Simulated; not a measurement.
# Which axis? Three views of Zr₃Si₂

Zr₃Si₂, tetragonal, space group P4/mbm (No. 127), a = 7.065 Å and c = 3.646 Å. Cell and atoms were relaxed with PBEsol.

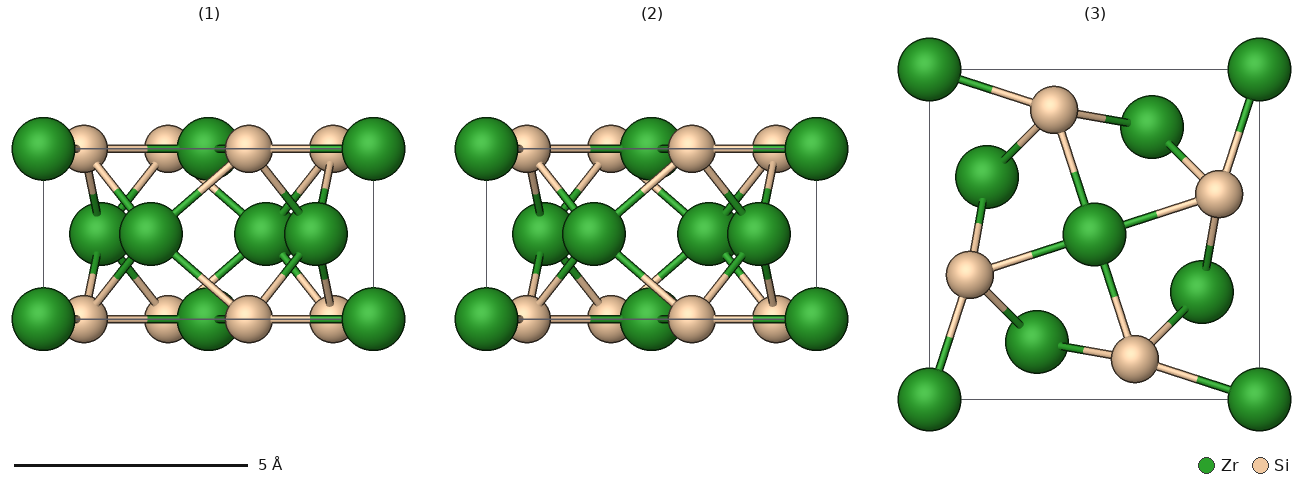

## Questions

1. Which panel looks down c?

## Answers

1. Panel (3). Down c the outline of a tetragonal cell is a square, 7.06 Å on a side. The other two show rectangles of 7.06 by 3.65 Å.

Atoms that lie behind one another merge in such a view: the 22 balls drawn show at 18 places down a, 18 places down b and 13 places down c.

Whether Zr₃Si₂ takes this structure at room conditions isn't tested here.

Run time: 3.6 min on 1 thread of Arm Neoverse V1, shared host (cell relaxation, PBEsol, Zr3Si2, 10 atoms, k-mesh 6×6×10, cutoff 420 eV).
